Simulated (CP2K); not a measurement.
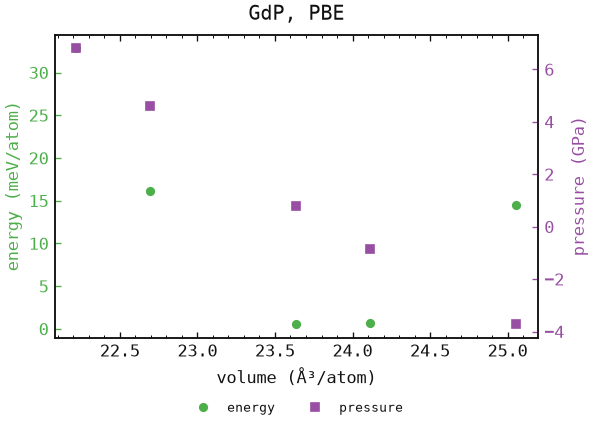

Plotted: energy and pressure against volume for GdP, space group Fm-3m (No. 225).

Cell as given: a = 4.059 Å, b = 4.059 Å, c = 4.059 Å, α = 60.00°, β = 60.00°, γ = 60.00°; 2 atoms.

Computed with CP2K 2026.2: DFT in Gaussian orbitals with a plane-wave density, collinear spins; energies at scaled volumes of the given cell, shape and fractions fixed, counted from the fit's minimum, third-order Birch-Murnaghan fit. Level: PBE, collinear spin.

```tsv
setting	value
k mesh	8×8×8
occupations	Fermi–Dirac
smearing width	0.05 eV
potentials	GTH PBE with UZH DZVP basis
density cutoff	6123 eV
program settings	ngrids 4, basis sets Gd DZVP-MOLOPT-SR-GTH-q18, basis sets P DZVP-MOLOPT-PBE-GTH-q5, cutoff ry 450 Ry, rel cutoff ry 60 Ry
```

The points at volume 23.17 Å³/atom and 24.58 Å³/atom are left out of the plot. What values does the calculation give there?

```tsv
volume (Å³/atom)	energy (meV/atom)	pressure (GPa)
23.17	5.50	2.60
24.58	5.45	-2.35
```

The PBE equation of state behind this (2 atoms in its input) took 23 min of wall time on 4 threads of Arm Neoverse V1. The host was shared with other jobs, which can slow a run.
